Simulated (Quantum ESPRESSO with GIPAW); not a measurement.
# ¹³C MAS NMR of C₅H₄IN from first principles

C₅H₄IN (space group Fdd2, No. 43). GIPAW with PBEsol, as programmed for Quantum ESPRESSO, gave the shielding tensors, after the atoms had been relaxed in the given cell. No reference is used here: the axis counts from the most shielded site, C(2). The spectrum is drawn from the tensors for spinning at 12.5 kHz in 9.4 T, with lines 0.93 ppm wide; couplings between nuclei are left out.

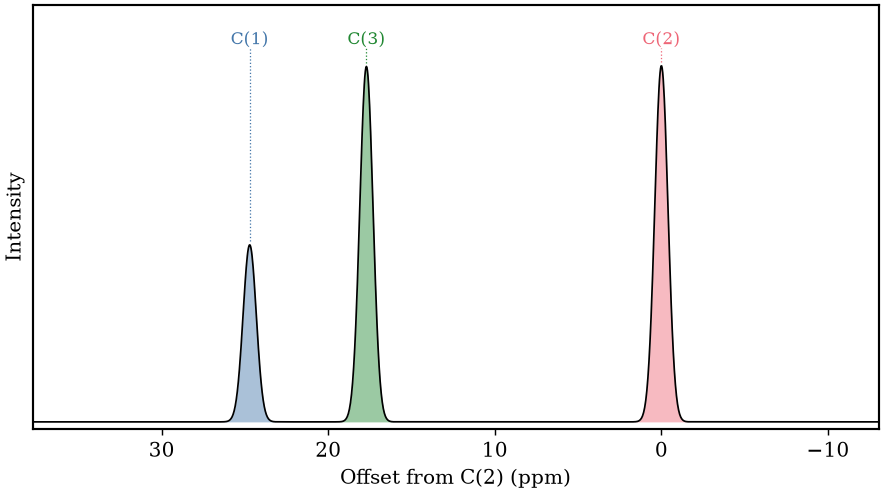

| site | neighbours | atoms in the computed cell | offset (ppm) |
| --- | --- | --- | --- |
| C(1) | one I and two C at 1.39 to 2.12 Å | 2 | 24.7 |
| C(3) | one N, one C and one H at 1.10 to 1.39 Å | 4 | 17.7 |
| C(2) | two C and one H at 1.09 to 1.39 Å | 4 | 0.0 |

Each line's area counts the atoms of its site, here 1 : 2 : 2 from left to right. The scale runs to the left, so the line farthest to the right belongs to the most shielded site, C(2). Spinning sidebands, none over 8 % of the strongest line, lie outside the window. Spin–orbit coupling, which iodine would call for, is left out.

Measured cost: 14 min on 4 MPI ranks of Arm Neoverse V1, shared host (Quantum ESPRESSO's gipaw.x, NMR shieldings, PBEsol, H4C5IN, 22 atoms, k-mesh 3×3×3, cutoff 55 Ry). The earlier runs whose files it reads are not counted.

[This study's Quantum ESPRESSO runs used a patched development version (8.0dev).]
